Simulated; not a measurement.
# Ga₂CdTe₄: crystal structure

Ga₂CdTe₄ in the tetragonal space group I4̄, a = 6.027 Å and c = 11.674 Å. Cell and atoms were relaxed with LDA.

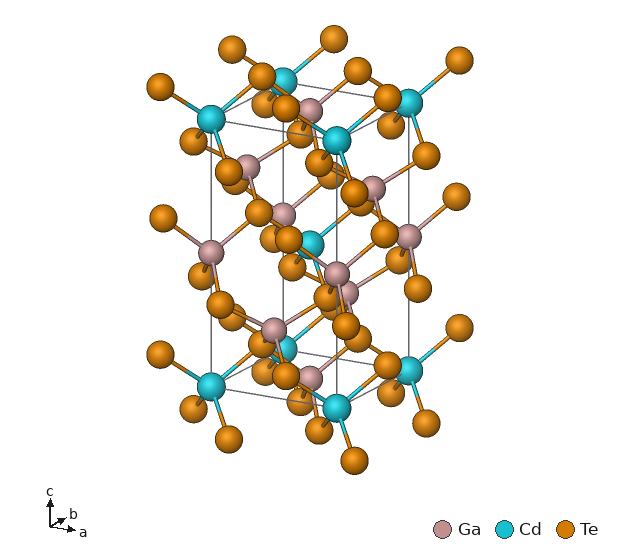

The frame is the conventional cell. Atoms beyond the cell are drawn where they complete the neighbours of those inside.

**How many Te atoms surround each Ga, and how are they arranged?** Four Te, at the corners of a distorted tetrahedron, 2.61–2.62 Å away.

**By how many Te atoms is Cd surrounded, and in which shape?** Four Te, at the corners of a tetrahedron, 2.77 Å away.

**And seen from Te: to which atoms is it bound?** To one Cd and two Ga.

The run says nothing on whether this crystal structure is the stable one.

Measured cost: 5.6 min on 1 thread of Arm Neoverse V1, shared host (cell relaxation, LDA, CdGa2Te4, 7 atoms, k-mesh 6×6×6, cutoff 420 eV).
